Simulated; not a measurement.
# GaP: single-point calculation

GaP (F-43m, 2 atoms in the cell), computed with DFT PBE, scalar-relativistic, plane waves, PAW, no spin polarisation.

The structure derives from an entry of the Crystallography Open Database.

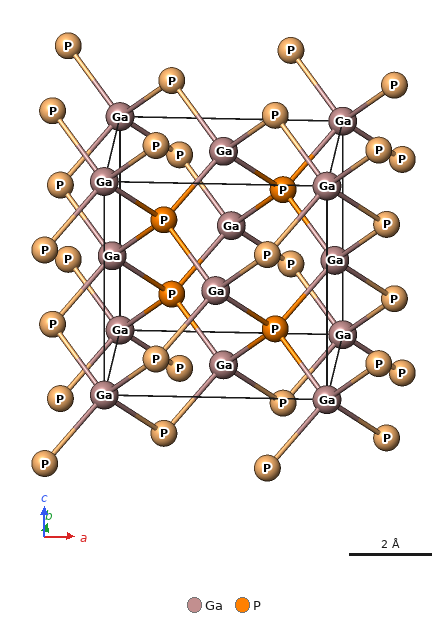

Figure 1. The structure as given in the input (ball-and-stick view of the cell 4 times as large as that of the calculation, set on its symmetry axes, seen at an oblique angle; neighbours outside the cell are drawn fainter).

Input file
```yaml
crystal:
  lattice:
    - [0.0, 2.7525368011, 2.7525368011]
    - [2.7525368011, 0.0, 2.7525368011]
    - [2.7525368011, 2.7525368011, 0.0]
  atoms:
    - { symbol: Ga, position: [0.0, 0.0, 0.0] }
    - { symbol: P, position: [0.25, 0.25, 0.25] }
basis:
  ecutwfc: 420
kpoints:
  mp_grid: { grid: [8, 8, 8] }
  band_path:
    path:
      - [0.0, 0.0, 0.0]
      - [-0.5, -0.5, 0.0]
      - [-0.375, -0.375, 0.25]
      - [-0.375, 0.0, 0.375]
      - [0.0, 0.0, 0.5]
      - [-0.5, -0.25, 0.25]
    npoints: 1
hamiltonian:
  xc: pbe
scf:
  occupations: { method: gaussian, width: 0.02 }
  n_extra_bands: 4
output:
  forces: true
  stress: true
  eigenvalues: true
  write_density: true
  write_potential: true
  elf: true
  volumetric_format: npy
```

Run on 1 thread of Intel Xeon @ 2.50GHz (Skylake/Cascade Lake), 189 GiB of memory available, shared host.

Launched with:
```bash
dft run input.yaml --threads 1 --pin off --max-ram 2560MiB --backend cpu --events-out ev --progress --plain --runs-dir out
```

The program's output
```
scf.n_extra_bands = 4 over 9 filled bands (N_el = 18.0): the run solves 13 bands
Engine: dft, x86_64-unknown-linux-gnu
Pseudopotentials: kind: paw
Pseudopotential: Ga, paw, valence charge 13, recommended cutoff 420 eV (normal), Ga.paw
Pseudopotential: P, paw, valence charge 5, recommended cutoff 420 eV (normal), P.paw
Functional definition: PBE
  parameter kappa = 0.804
  parameter beta = 0.06672455060314922
  exchange = pbe_x(kappa = kappa, mu = beta*pi^2/3)
  correlation = pbe_c(beta = beta)
Crystal: 2 atoms, lattice volume = 41.709 Å³
Basis set: ecut = 420 eV, 869 PW (Γ), exchange–correlation on 54×54×54 points (8 copies of the dense FFT grid, shifted against one another)
Bands: 13, of which v1, the nominal top of the filled ones, is band 9 counted from 1 (8 counted from 0)
Symmetry: 24 space group operations
Space group: F-43m (ITA 216), of the structure as read, at distance tolerance 3.5e-5 Å
k-points: 29 of 512 (time reversal used)
Non-local potential: Ga, projectors of the file, l = 0: 2, l = 1: 2, l = 2: 3, l = 3: 1
Non-local potential: P, projectors of the file, l = 0: 2, l = 1: 2, l = 2: 2
PAW form: soft (Blöchl's): semilocal exchange-correlation on the pseudo side does not see the compensation charge
PAW one-centre angular grid: Ga, 590 points (default); XC on 64 Gauss nodes
PAW one-centre angular grid: P, 110 points (default); XC on 64 Gauss nodes
Initial density: superposition of atomic densities (neutral atoms: chi_scale 0, normalization atom), corrected by the library's trained network
Initial wavefunctions: pseudopotential atomic-orbital guess
Functional: x = pbe(κ = 0.804, μ = 0.2195149727645171), c = pbe(β = 0.06672455060314922)
SCF iter   1: F=—  HF=-4539.558285 eV  |F-HF|=—  |Δ(HF+E_count)|=         —  Δρ=1.57e-3  dr2=1.44e-3  ethr=1.77e-3  ⟨swp⟩=6.6  Hψ=2574  notcnv=0
preconditioner: auto → none  [insulator: Δε(μ)=1.574 eV  Ē_g=15.385 eV  σ=0.020 eV  W_gap=1.00  n_scr=14 (ndim 8)  ℏωp=24.4 eV  f_vac=0.016  D(μ)=0.00/eV (n_scr^D=0)  ε∞_Penn≈3.5]
SCF iter   2: F=—  HF=-4539.557506 eV  |F-HF|=—  |Δ(HF+E_count)|=   7.80e-4  Δρ=1.19e-3  dr2=4.33e-4  ethr=7.98e-6  ⟨swp⟩=2.4  Hψ=1002  notcnv=0
SCF iter   3: F=—  HF=-4539.557335 eV  |F-HF|=—  |Δ(HF+E_count)|=   1.70e-4  Δρ=3.64e-4  dr2=5.20e-5  ethr=2.40e-6  ⟨swp⟩=2.0  Hψ=735  notcnv=0
SCF iter   4: F=—  HF=-4539.557386 eV  |F-HF|=—  |Δ(HF+E_count)|=   5.06e-5  Δρ=1.10e-4  dr2=3.77e-6  ethr=2.89e-7  ⟨swp⟩=2.9  Hψ=638  notcnv=0
SCF iter   5: F=—  HF=-4539.557389 eV  |F-HF|=—  |Δ(HF+E_count)|=   3.08e-6  Δρ=3.09e-5  dr2=3.99e-7  ethr=2.10e-8  ⟨swp⟩=2.0  Hψ=641  notcnv=0
SCF iter   6: F=-4539.557390 eV  HF=-4539.557390 eV  |F-HF|=2.59e-8  |Δ(HF+E_count)|=   3.95e-7  Δρ=9.58e-6  dr2=2.37e-8  ethr=5.56e-10  ⟨swp⟩=11.0  Hψ=2901  notcnv=0
SCF 1 converged in 6 iterations: F = -4539.557390 eV  dr2 = 2.37e-8
  greatest PAW one-centre occupation: 0.994 electrons in one spin orbital (limit 2), on the Ga atom at site 0 (counted from 0), in its partial waves of l = 2
```

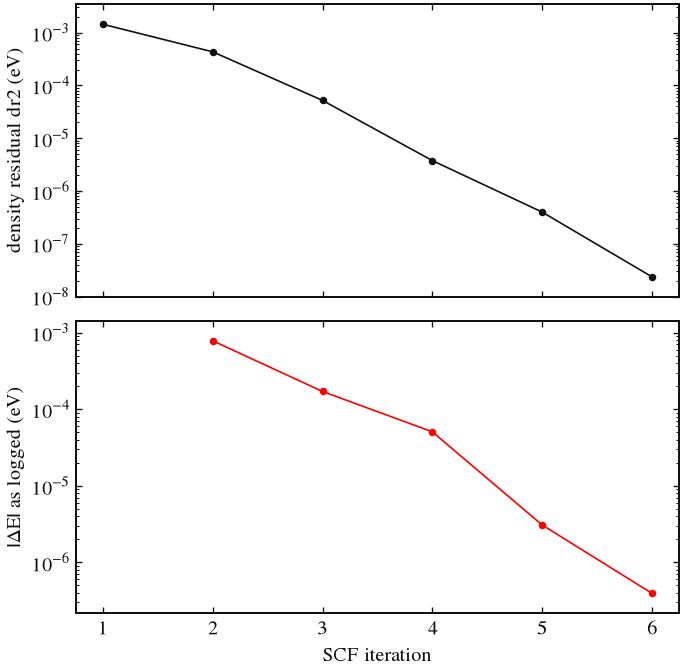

Figure 2. Convergence of the self-consistent field: density residual dr2 and size of the energy change against the SCF iteration. The residual falls at every step.

```
NSCF: frozen V_eff on 6 k-points
SCF converged after 6 iterations
Free energy (F): -4539.557390 eV
Harris-Foulkes:  -4539.557390 eV  (|F-HF|=2.59e-8)
Internal energy: -4539.557390 eV  (E = F + TS)
E sigma→0 (E₀):  -4539.557390 eV
Fermi energy:    7.505267 eV
--- Per-component energies (eV) ---
  E_band       = -63.677603
  E_kinetic    = 185.391329
  E_local      = -2220.434542  (includes V_loc(G=0)·N_el)
  E_nonlocal   = 458.828433
  E_hartree    = 1025.156955
  E_xc         = -130.312692
  E_vxc        = -118.412049  (∫ρ·V_xc dr)
  E_paw        = -2558.554523  (= ΣΔE_a)
  E_vpaw       = -419.358369  (= ΣTr[D̂ρ^β])
  E_aug_tail   = -0.000086  (compensation charges beyond the density's cutoff)
  E_ewald      = -1299.632264
  E_smearing   = -0.000000  (= −TS)
  E_closure    = -0.000000  (closes the sum)
  Σ components = -4539.557390   (vs F -4539.557390, Δ=0.00e0)
--- Forces (eV/Å), atoms counted from 1 ---
  atom   1  Ga     0.00000000    -0.00000000     0.00000000
  atom   2  P     -0.00000000     0.00000000     0.00000000
  max |Σ_I F_I| component: 7.40e-17 eV/Å
--- Stress (GPa, compression-positive) ---
        0.041611      -0.000000      -0.000000
       -0.000000       0.041611       0.000000
       -0.000000       0.000000       0.041611
  P = ⅓ Tr σ = 0.0416 GPa (0.416 kbar)
--- Band table (eV; the first three rows and the last of 29) ---
  k-point 0: bands = ["-7.7710", "-7.7710", "-7.7710", "-7.6803", "-7.6803", "-5.5574", "6.7137", "6.7137", "6.7137", "8.2966", "10.6056", "10.6056", "10.6056"]
  k-point 1: bands = ["-7.7830", "-7.7668", "-7.7668", "-7.6803", "-7.6803", "-5.3629", "5.0890", "6.4949", "6.4949", "8.9994", "10.9417", "10.9417", "11.1175"]
  k-point 2: bands = ["-7.8097", "-7.7576", "-7.7576", "-7.6791", "-7.6791", "-4.8122", "2.9031", "6.0793", "6.0793", "8.7668", "11.4376", "11.4376", "12.9092"]
  k-point 28: bands = ["-7.8603", "-7.7360", "-7.7165", "-7.6938", "-7.6722", "-2.6466", "0.2928", "3.2784", "3.4359", "11.4083", "11.4456", "12.7276", "12.8639"]
```

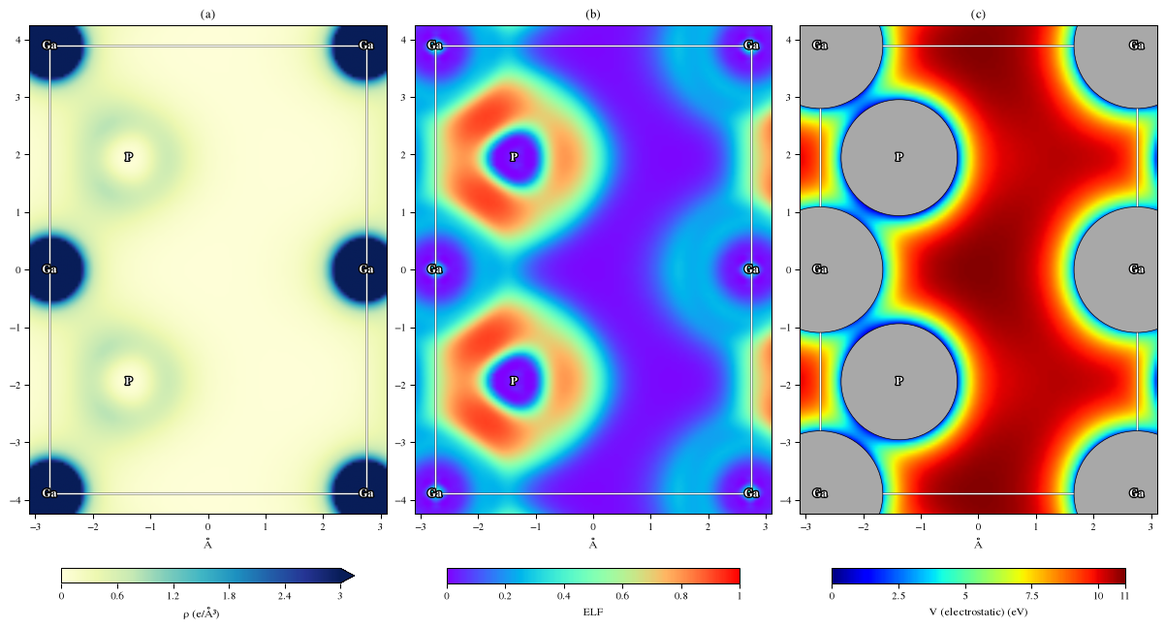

Figure 3. (a) valence charge density (pseudo); (b) ELF; (c) electrostatic potential energy of an electron on the (101) plane of the conventional cell. Grey discs, where drawn, cover atomic cores. The section cuts through Ga and P sites. Ga–P (2.38 Å): the density is about 0.53 e/Å³ at the midpoint; the ELF is about 0.75 at the midpoint. Away from the nuclei the density in this plane falls to 0.02 e/Å³ at its lowest. The strong features right at Ga lie inside the PAW spheres (semicore, d or f shells) and say nothing about bonding. Outside the cores the potential energy rises away from the atoms and is highest about 2.4 Å from the nearest atoms; outside the discs it spans about 10 eV, and its zero is arbitrary. The fields are those of the smooth PAW valence density.

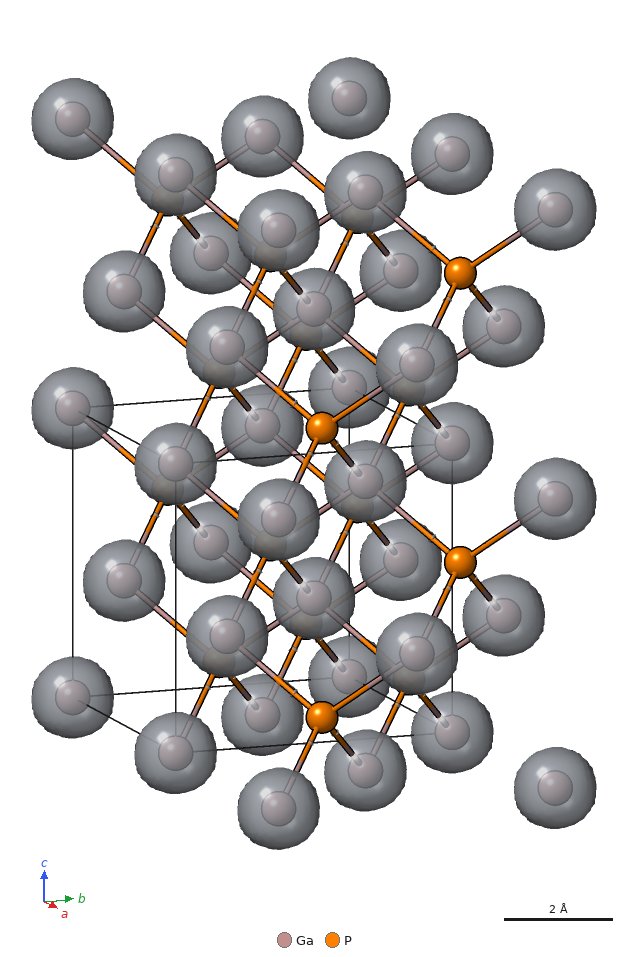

Figure 4. Isosurface of the valence pseudo-density at 0.8 e/Å³ (grey), seen slightly off an axis. Sticks mark near contacts. The outline is the cell set on symmetry axes. At this value the density breaks into separate islands; it holds about 50 % of the electrons treated as valence (semicore included). It is pinched off along the Ga–P (2.38 Å) contacts. On the grid the lowest density along these lines, outside the cores, is 0.51 e/Å³ (Ga–P, 2.38 Å).

Results in brief

- outcome: converged
- space group (tolerance 0.01 Å): F-43m (216)
- electrons treated: 18
- free energy: −4539.5574 eV
- Fermi energy: 7.505 eV
- gap on the k-point mesh: 1.58 eV
- gap on the band path: 1.58 eV
- pressure: 0.04 GPa
- largest force (length of the vector): under 0.001 eV/Å
- wall time: 6 s
- peak memory: 0.33 GiB
